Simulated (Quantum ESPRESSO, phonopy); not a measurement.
# SiC: free energy at 300 K against volume, fitted and tested on a withheld row

System: SiC, 1 Si and 1 C in the cell, space group F-43m. From the study “SiC (F-43m): a volume series of phonon spectra”.

Method: DFT PBE+D3(BJ), scalar-relativistic, plane waves, GBRV ultrasoft pseudopotentials (Quantum ESPRESSO 7.5). Settings shared by all rows: cutoff 45 Ry. The supercell is 7.7 Å across at its narrowest and was not tested against a larger one: only its own wavevectors are exact, and acoustic branches between them, with the entropy at low temperature, can be off.

Computed values, one withheld:

```tsv
volume (Å³/atom)	free energy at 300 K (meV/atom)
9.9603	11.66
10.114	4.59
10.268	0.99
10.422	0.61
10.576	?
10.782	11.01
```

**Question.** What free energy at 300 K should the row at volume = 10.576 Å³/atom hold? Fit a suitable law to the other rows.

**Law.** Energy against volume follows the Birch–Murnaghan form, which is a polynomial in the Eulerian strain: second order (which fixes B′ at 4), a parabola in t = (V/10.422)^(−2/3) − 1. In symbols, E = c0 + c1 t + c2 t², with free energy at 300 K in meV/atom.

**Fit.** Least squares on 5 rows gives c0 = 0.60626, c1 = -116.66 and c2 = 15552.7.

```tsv
volume (Å³/atom)	t	computed	fit	computed − fit
9.9603	0.030669	11.66	11.657	0.003
10.114	0.0202	4.59	4.596	-0.006
10.268	0.0099739	0.99	0.990	0.000
10.422	0	0.61	0.606	0.004
10.782	-0.022385	11.01	11.011	-0.001
```

The slope vanishes at t = 0.00375, so the minimum lies at V = 10.422 × (1 + t)^(−3/2) = 10.36 Å³/atom. There B = V d²E/dV² = (4/9)(1 + t)² (d²E/dt²) / V = 215 GPa.

**Prediction.** At volume = 10.576 Å³/atom, t = -0.0097312, so the law predicts 3.214 meV/atom. The computed value is 3.23 meV/atom, 0.016 above the prediction. The row lies between fitted rows, so this is an interpolation. The miss is 4.5 times the rms residual of the fit, 0.003.

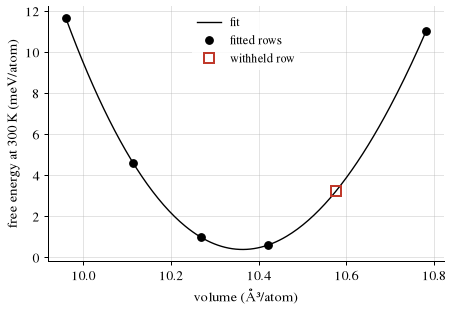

The rows, the fitted law and the withheld row.

Measured cost of this study's runs, whether or not they are used above (PBE+D3(BJ), SiC, cutoff 45 Ry), on shared hosts:

| program | run | atoms | k-mesh | supercell | hardware | runs | wall time |
| --- | --- | --- | --- | --- | --- | --- | --- |
| Quantum ESPRESSO's pw.x | SCF | 2 | 8×8×8 | – | 8 MPI ranks of Arm Neoverse V2 | 1 | 1.4 s |
| Quantum ESPRESSO's pw.x | cell relaxation | 2 | 10×10×10 | – | 8 MPI ranks of Arm Neoverse V2 | 1 | 4.2 s |
| Quantum ESPRESSO's pw.x | SCF | 2 | 12×12×12 | – | 8 MPI ranks of Arm Neoverse V2 | 6 | 2 to 2.3 s each |
| Quantum ESPRESSO's d3hess.x | Hessian of the dispersion term | 2 | 12×12×12 | – | 1 thread of Arm Neoverse V2 | 6 | 2.4 to 2.6 s each |
| Quantum ESPRESSO's ph.x | phonons by linear response | 2 | 12×12×12 | – | 8 MPI ranks of Arm Neoverse V2 | 6 | 13 to 15 s each |
| Quantum ESPRESSO's pw.x | SCF | 54 in the unit cell | 3×3×3 | 3×3×3 | 4 MPI ranks of Arm Neoverse V2 | 7 | 9 to 9.8 min each |

Each time is that of one step. Some steps read the files of earlier runs, which need not all be listed here.

[Logs are printed without paths, hosts, clocks, repeated set-up lines and the standing remarks that a program may print on its own settings, such as how far it seeks lower states.]

[Hosts, paths, dates, database ids (printed as entryN), source tags and the programs' standing remarks are cut or masked in the printed files.]

[A step with changed settings may run another functional than the one named; its input shows which.]
